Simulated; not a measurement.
# V_Ga (+1) in a 80-atom cell of Ga2O3 (R-3c), part 2 of 2

Aim: the structure, spin and electronic states of V_Ga in Ga2O3 (R-3c) with charge +1. The model is a cell of 80 host atoms with 1 Ga taken out.

Plane-wave PAW DFT, PBEsol and r2SCAN; relaxation and single points of a defect supercell at fixed charge in a uniform background.

So far: The starting structure; Relaxation, PBEsol.

## Step 3: Single point

Level of this step: plane-wave PAW DFT, PBEsol; single point of a charged defect supercell on the structure relaxed with PBEsol; PAW set soft_1.

The relaxed structure is kept and the sampling changed to a 2×2×2 shifted mesh. This run also reports how far each state near the gap is spread, and the spin density at the nuclei.

The sampling is now a 2×2×2 shifted mesh.

qp1_M2.point/input.yaml

```yaml
crystal:
  checkpoint: "../qp1_M2.relax.run"
  host: checkpoint
total_charge: 1
basis:
  ecutwfc: 420
  xc_grid: 2
hamiltonian:
  xc: pbesol
  pseudopotentials: { kind: paw, paw: { folder: soft_1 }, xc_functional: pbe }
kpoints:
  mp_grid: { grid: [2, 2, 2], shift: [0.5, 0.5, 0.5] }
magnetization:
  spin_polarized: true
  initial_magnetization: 2
  spin_locking: { lock_magnetization: hard }
scf:
  occupations: { method: fermi_dirac, width: 0.01 }
  max_iter: 60
output:
  forces: true
  eigenvalues: true
  charged_corrections:
    epsilon: [4.48, 4.48, 4.34]
    static_epsilon: [13.08, 13.08, 18.82]
    defect_position: [0.572138, 0.572138, 0.572138]
  eigenstates: { localisation: true }
  populations: true
  efg: {}
checkpoint:
  read: "../qp1_M2.relax.run"
  write: "../qp1_M2.point.run"
  compress: false
  write_wavefunctions: false
  write_every: 100000
```

Launch:

```bash
> dft run input.yaml --threads 8 --pin off --max-ram 15073MiB --backend cpu --events-out ev --progress --plain --runs-dir out
```

Numbers of over 12 decimals in the logs are rounded to 6 here.

The log of the run:

```text
[...]
crystal.checkpoint: the structure is that of <dir>, a `relax` run, at its step 8: its result, under pbesol at a charge of 1 e; 79 atoms read, 0 with a starting moment; crystal.structure_sha256 for this input is
[...]
Crystal: 79 atoms, lattice volume = 776.784 Å³
Basis set: ecut = 420 eV, 15215 PW (Γ), exchange–correlation on 144×144×144 points (8 copies of the dense FFT grid, shifted against one another)
Bands: 425, of which v1, the nominal top of the filled ones, is band 345 counted from 1 (344 counted from 0)
Symmetry: 1 space group operations
[...]
k-points: 4 of 8 (time reversal used)
[...]
Stability of the state it starts from, as read at its close in the collinear treatment: not read negative (Ritz values of 1 − χ₀K, real part plus size of imaginary part, from 0.96 to 0.97, by its mixing steps under no symmetry); [...]
Starting moments: Σ|m| = 2 μB on 79 of 79 sites; this step starts from the density that it was given
[...]
iter 1 solved again at ethr=2.80e-5 eV; its pass at ethr=3.10e-3 eV (dr2=1.93e-1 eV) is discarded
[...]
SCF iter  16: F=-142990.179770 eV  HF=-142990.179770 eV  |F-HF|=1.05e-8  |Δ(HF+E_count)|=   3.23e-9  Δρ=1.27e-6 (↑4.98e-7 ↓1.27e-6)  dr2=1.92e-8  dr2_m=2.25e-9  M=2.000 μB ∫|m|=3.862 μB  ethr=4.27e-12  ⟨swp⟩=2.2  Hψ=6194  notcnv=0
SCF 1 converged in 16 iterations: F = -142990.179770 eV  dr2 = 1.92e-8
[...]
SCF converged after 16 iterations
[...]
Magnetization: 2.0000 μB (346.0000 up, 344.0000 down)
Absolute magnetization: 3.8694 μB (∫|ρ↑−ρ↓|, with the PAW one-centre terms)
[...]
Per-site moments (μB) at R_I (Å): [(0.00018304, 0.795807), (-1.9517942271061334e-7, 0.795439), (2.117801159520965e-5, 0.790316), [... 76 left out ...]
Free energy (F): -142990.179770 eV
[...]
Internal energy: -142990.178774 eV  (E = F + TS)
E sigma→0 (E₀):  -142990.179272 eV
Entropy (-TS):   -0.000996 eV (-0.013 meV/atom)
Fermi energy:    8.593869 (↑ 8.599451, ↓ 8.590510) eV
[...]
--- Forces (eV/Å), atoms counted from 1 ---
  atom   1  Ga     0.00828866    -0.01737841    -0.02475306
  atom   2  Ga    -0.00251047    -0.03453766    -0.02435962
  [... 8 atoms left out ...]
  atom  11  Ga    -0.00563938     0.03131272     0.00471331
  [... 9 atoms left out ...]
  atom  21  Ga     0.00357598     0.02495269     0.03814103
  [... 13 atoms left out ...]
  atom  35  O     -0.01213329    -0.00386079     0.00212186
  [... 3 atoms left out ...]
  atom  39  O      0.00400334    -0.01783692    -0.01902943
  [... 1 atom left out ...]
  atom  41  Ga    -0.01826644    -0.08006223     0.05392372
  [... 15 atoms left out ...]
  atom  57  O      0.01803856    -0.00632308     0.00340704
  [... 2 atoms left out ...]
  atom  60  O     -0.02858287    -0.00921259    -0.03720947
  [... 5 atoms left out ...]
  atom  66  O     -0.01546617    -0.01300538     0.00419436
  [... 1 atom left out ...]
  atom  68  O     -0.01596159    -0.00306236    -0.02116601
  [... 4 atoms left out ...]
  atom  73  Ga     0.08389714     0.01273233    -0.11455739
  [... 6 atoms left out ...]
  max |Σ_I F_I| component: 3.07e-5 eV/Å
--- PAW observables at the nuclei: V_zz in 10²¹ V/m², potentials from the cell's mean, atoms counted from 1 ---
  [... 20 lines on atoms farther from the defect left out ...]
  atom  11  Ga V_zz =    +1.919183   η = 0.3740   by run symmetry: allowed
            electrostatic potential = -4134.299981 V   contact ρ = 191119.652390 e/Å³   contact ρ_s (e/Å³): all electrons -0.121960, valence -0.120531
  [... 18 lines on atoms farther from the defect left out ...]
  atom  21  Ga V_zz =    +1.426844   η = 0.9568   by run symmetry: allowed
[...]
atom  35  O  V_zz =    +8.352626   η = 0.6987   by run symmetry: allowed
[...]
atom  39  O  V_zz =    +2.269372   η = 0.9911   by run symmetry: allowed
[...]
atom  41  Ga V_zz =    +1.731294   η = 0.6748   by run symmetry: allowed
[...]
atom  57  O  V_zz =    +7.021298   η = 0.8381   by run symmetry: allowed
[...]
atom  60  O  V_zz =    -3.795541   η = 0.9559   by run symmetry: allowed
[...]
atom  66  O  V_zz =    +6.871669   η = 0.8669   by run symmetry: allowed
[...]
atom  68  O  V_zz =    -5.025781   η = 0.5862   by run symmetry: allowed
[...]
atom  73  Ga V_zz =    +2.076356   η = 0.3580   by run symmetry: allowed
[...]
F Makov-Payne    = n/a  (the rows are of the electrons' constant alone; dft place-levels tells what screens the charge)
[...]
--- Band table (eV; the first three rows and the last of 8) ---
[...]
[... further k-points left out ...]
--- Löwdin populations: 79 sites ---
  site symbol       q [e]    m [muB]
     0     Ga     11.9625    -0.0019
     1     Ga     11.9674    -0.0008
  [... 8 atoms left out ...]
    10     Ga     11.9576    -0.0049
  [... 9 atoms left out ...]
    20     Ga     11.9563    -0.0039
  [... 13 atoms left out ...]
    34      O      6.4591     0.5282
  [... 3 atoms left out ...]
    38      O      6.5421    -0.2567
  [... 1 atom left out ...]
    40     Ga     11.9584    -0.0188
  [... 15 atoms left out ...]
    56      O      6.4775     0.4892
  [... 2 atoms left out ...]
    59      O      6.4955     0.4060
  [... 5 atoms left out ...]
    65      O      6.4774     0.4778
  [... 1 atom left out ...]
    67      O      6.5266    -0.3269
  [... 4 atoms left out ...]
    72     Ga     11.9627     0.0023
  [... 6 atoms left out ...]
  spilling = 0.002459 (of n_electrons = 690.000000)
```

Elapsed: 4.3 min, on 8 threads of Arm Neoverse V1, shared host; peak memory 10 GiB; 30 min of CPU time.

The column dr2 measures how far the density is from self-consistency, as an energy; F and HF (Harris–Foulkes) agree once it is small.

Under PBEsol at a 2×2×2 shifted mesh the largest force component on this structure is 0.11 eV/Å, so it isn't at rest in these settings.

From eigenstates.tsv, first k-point; energies on the run's zero. The participation number counts the atoms that a state is spread over, of 79; bands count from 0.

| spin | band | energy (eV) | occupation | participation | largest share on | share |
| --- | --- | --- | --- | --- | --- | --- |
| down | 338 | 8.354 | 1.00 | 36.4 | O58 | 0.08 |
| down | 339 | 8.373 | 1.00 | 41.0 | O55 | 0.05 |
| down | 340 | 8.378 | 1.00 | 39.7 | O74 | 0.06 |
| down | 341 | 8.395 | 1.00 | 41.5 | O57 | 0.05 |
| down | 342 | 8.421 | 1.00 | 36.3 | O50 | 0.05 |
| down | 343 | 8.467 | 1.00 | 30.5 | O57 | 0.09 |
| down | 344 | 8.643 | 0.01 | 5.3 | O60 | 0.41 |
| down | 345 | 8.867 | 0.00 | 5.3 | O66 | 0.36 |
| down | 346 | 8.878 | 0.00 | 5.9 | O35 | 0.31 |
| down | 347 | 11.882 | 0.00 | 78.1 | Ga3 | 0.02 |
| down | 348 | 13.676 | 0.00 | 78.2 | Ga2 | 0.02 |
| up | 340 | 8.331 | 1.00 | 39.6 | O75 | 0.05 |
| up | 341 | 8.337 | 1.00 | 37.7 | O26 | 0.06 |
| up | 342 | 8.348 | 1.00 | 35.0 | O70 | 0.07 |
| up | 343 | 8.361 | 1.00 | 31.2 | O38 | 0.07 |
| up | 344 | 8.383 | 1.00 | 33.6 | O76 | 0.06 |
| up | 345 | 8.528 | 1.00 | 9.9 | O39 | 0.21 |
| up | 346 | 8.668 | 0.00 | 5.9 | O68 | 0.29 |
| up | 347 | 11.856 | 0.00 | 78.0 | Ga3 | 0.02 |
| up | 348 | 13.651 | 0.00 | 78.3 | Ga2 | 0.01 |
| up | 349 | 14.748 | 0.00 | 66.0 | Ga14 | 0.03 |
| up | 350 | 14.770 | 0.00 | 70.1 | Ga44 | 0.03 |

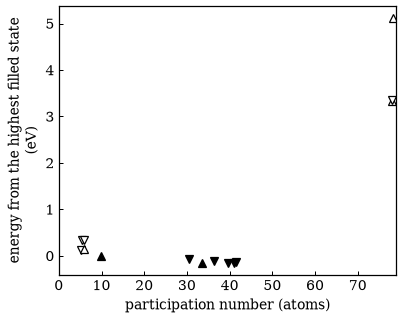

States next to the filling edge at the first k-point: energy against spread. Filled marks are occupied, open marks empty; triangles up and down are the spins.

Under PBEsol at the first k-point of a 2×2×2 shifted mesh, the highest filled state is spin up, spread over 10 of 79 atoms, and the lowest empty one, 0.12 eV above it, is spin down, spread over 5 of 79 atoms.

Löwdin populations of the atoms near the centre, and their excess over far atoms of the same element, which can also hold differences between inequivalent host sites (the log counts sites from 0):

| atom | distance from the centre (Å) | electrons | excess |
| --- | --- | --- | --- |
| O57 | 2.08 | 6.478 | -0.152 |
| O66 | 2.10 | 6.477 | -0.152 |
| O35 | 2.12 | 6.459 | -0.171 |
| O39 | 2.21 | 6.542 | -0.088 |
| O60 | 2.24 | 6.495 | -0.134 |
| O68 | 2.25 | 6.527 | -0.103 |
| Ga73 | 2.78 | 11.963 | -0.006 |
| Ga11 | 2.86 | 11.958 | -0.011 |

The largest moments in the atoms' spheres: O35 0.43, O57 0.40, O66 0.39, O60 0.33, O68 -0.27, O39 -0.21 μB.

Isotropic hyperfine couplings from the contact spin densities (Fermi contact term with core polarisation, no dipolar part), the largest:

| atom | isotope | distance from the centre (Å) | contact spin density (e/Å³) | A (MHz) |
| --- | --- | --- | --- | --- |
| Ga41 | 69Ga | 2.89 | -0.590 | -47.0 |
| Ga4 | 69Ga | 6.02 | -0.568 | -45.3 |
| Ga12 | 69Ga | 3.67 | -0.473 | -37.7 |
| Ga22 | 69Ga | 3.68 | -0.459 | -36.6 |
| Ga34 | 69Ga | 3.34 | -0.425 | -33.8 |
| Ga64 | 69Ga | 3.33 | -0.410 | -32.7 |
| Ga42 | 69Ga | 3.68 | -0.399 | -31.8 |
| Ga54 | 69Ga | 3.34 | -0.398 | -31.7 |
| Ga52 | 69Ga | 3.72 | -0.353 | -28.2 |
| Ga62 | 69Ga | 3.69 | 0.326 | 26.0 |

## Step 4: Single point, r2SCAN

r2SCAN on the same structure is run to see how far the result rests on the functional, though not on the errors that semilocal functionals share; the sampling changes too, to one point at (¼, ¼, ¼), so differences hold both changes.

The sampling is now one point at (¼, ¼, ¼).

qp1_M2.r2scan/input.yaml

```yaml
crystal:
  checkpoint: "../qp1_M2.relax.run"
  host: checkpoint
total_charge: 1
basis:
  ecutwfc: 500
  xc_grid: 2
hamiltonian:
  xc: r2scan
  pseudopotentials: { kind: paw, paw: { folder: soft_1 } }
kpoints:
  mp_grid: { grid: [1, 1, 1], shift: [0.25, 0.25, 0.25] }
magnetization:
  spin_polarized: true
  initial_magnetization: 2
  spin_locking: { lock_magnetization: hard }
scf:
  occupations: { method: fermi_dirac, width: 0.01 }
  max_iter: 60
output:
  forces: true
  eigenvalues: true
  charged_corrections:
    epsilon: [4.48, 4.48, 4.34]
    static_epsilon: [13.08, 13.08, 18.82]
    defect_position: [0.572138, 0.572138, 0.572138]
checkpoint:
  write: "../qp1_M2.r2scan.run"
  compress: false
  write_wavefunctions: false
  write_every: 100000
```

The log of the run:

```text
[...]
Warning: This run holds its total moment fixed (magnetization.spin_locking.lock_magnetization: hard) and mixes its density by anderson or broyden (scf.mixing.algorithm, typed or taken by auto). [...]
[...]
Crystal: 79 atoms, lattice volume = 776.784 Å³
Basis set: ecut = 500 eV, 19749 PW (Γ), exchange–correlation on 160×160×160 points (8 copies of the dense FFT grid, shifted against one another)
Bands: 425, of which v1, the nominal top of the filled ones, is band 345 counted from 1 (344 counted from 0)
Symmetry: 1 space group operations
[...]
k-points: 1
[...]
Starting moments: Σ|m| = 2.7294 μB on 7 of 79 sites
[...]
atom   1  Ga     0.00734193    -0.02491784    -0.07377883
  atom   2  Ga     0.00177012    -0.00540866     0.03229302
  [... 8 atoms left out ...]
  atom  11  Ga    -0.05247957    -0.22057454     0.04753927
  [... 9 atoms left out ...]
  atom  21  Ga    -0.24682878     0.22522193     0.13935081
  [... 13 atoms left out ...]
  atom  35  O      0.03385301    -0.04968732     0.09529798
  [... 3 atoms left out ...]
  atom  39  O      0.03403298     0.02706384    -0.03284217
  [... 1 atom left out ...]
  atom  41  Ga     0.30156767     0.16403024     0.01057578
  [... 15 atoms left out ...]
  atom  57  O      0.07818629     0.04290014     0.08935243
  [... 2 atoms left out ...]
  atom  60  O     -0.02331177     0.04217882    -0.15181186
  [... 5 atoms left out ...]
  atom  66  O     -0.04367648    -0.03155660     0.11607342
  [... 1 atom left out ...]
  atom  68  O     -0.08031691    -0.04940608    -0.07204472
  [... 4 atoms left out ...]
  atom  73  Ga    -0.05426131    -0.03606934     0.23914069
  [... 6 atoms left out ...]
  max |Σ_I F_I| component: 9.23e-4 eV/Å
[...]
--- Band table (eV) ---
[...]
[key lines of the parts left out:]
SCF converged after 27 iterations
Magnetization: 2.0000 μB (346.0000 up, 344.0000 down)
Free energy (F): -144829.249389 eV
Fermi energy:    8.437514 (↑ 8.426890, ↓ 8.451612) eV
```

Wall time 2 min (8 threads); peak memory 4.6 GiB.

Under r2SCAN at one point at (¼, ¼, ¼) the largest force component on this structure is 0.35 eV/Å, so it isn't at rest in these settings. Filled and empty levels lie 0.20 eV apart, against 0.08 eV under PBEsol at the same k-points.

The largest moments in the atoms' spheres: O35 0.52, O66 0.47, O57 0.47, O60 0.42, O68 -0.32, O39 -0.25 μB.

From the caveats of place-levels on the PBEsol run of this state at a 2×2×2 shifted mesh, each cut to its opening words:

- charge +1 (2 μB): it parts from the run at its places by a charge that spreads by about 3 Å along one vector (1.4 Å or more is wide), by its potential at epsilon [4.48, 4.48, [...]
- charge +1 (2 μB): its displacements don't fall off away from the defect: farther atoms stand 0.021 Å off the host's places

## Step 5: Summary of results

| Item | Value |
| --- | --- |
| charge | +1 |
| total moment | 2.00 μB, locked in the input |
| energy gained in the first finished relaxation of this state as set up | 2.04 eV, from the randomly displaced start |
| largest displacement from the ideal sites (PBEsol) | 0.20 Å |
| atoms nearest to the centre (PBEsol) | O 2.08, O 2.10, O 2.12, O 2.21, O 2.24, O 2.25 Å |
| highest filled state at the first k-point | spin up, spread over 10 of 79 atoms |
| lowest empty state at the first k-point | 0.12 eV above it, spin down, spread over 5 of 79 atoms |
| largest moment in an atom's sphere | 0.43 μB on O35; 2 others come within a tenth of that |
| largest contact hyperfine coupling | -47 MHz (69Ga, Ga41) |
| largest moment in an atom's sphere | 0.52 μB on O35; 2 others come within a tenth of that |

In words: At charge +1 the cell relaxes by 2.04 eV from its start (a figure that depends in part on that start) in its first finished relaxation; after the last one (PBEsol) atoms stand up to 0.20 Å from the ideal sites; at the first k-point the highest filled state is spread over 10 of 79 atoms and the lowest empty one lies 0.12 eV above it. place-levels (PBEsol) holds charge +1 at 2 μB (lowest) and 0 μB (0.31 eV over the lowest), and puts (+1/0) at -0.07 eV above the valence top, with a gap of 2.70 eV. The energy fell by 2.039 eV from the randomly displaced start; against the sites as typed, O35 ends farthest off, by 0.20 Å, once the mean shift is taken out. Under PBEsol at a 2×2×2 shifted mesh the largest force component on this structure is 0.11 eV/Å, so it isn't at rest in these settings. Against a neutral run at the same places, place-levels reads the difference in charge as wide (2.96 Å where it is widest against the cell, wide from 1.43 Å); the carrier so read can be that of either run. What this leaves open: PBEsol makes the gap too small and tends to spread out bound carriers; force components of up to 0.11 eV/Å remain in a run at the final settings.

[Logs are printed without paths, hosts, clocks, repeated set-up lines and the standing remarks that a program may print on its own settings, such as how far it seeks lower states.]

[Hosts, paths, dates, database ids (printed as entryN), source tags and the programs' standing remarks are cut or masked in the printed files.]

[A defect's name tells the site on which it was built; relaxed atoms can leave that site.]

[For some hosts the program warned that the k-mesh of the response run may be too coarse for force constants and the static dielectric constant; such warnings are not shown here.]
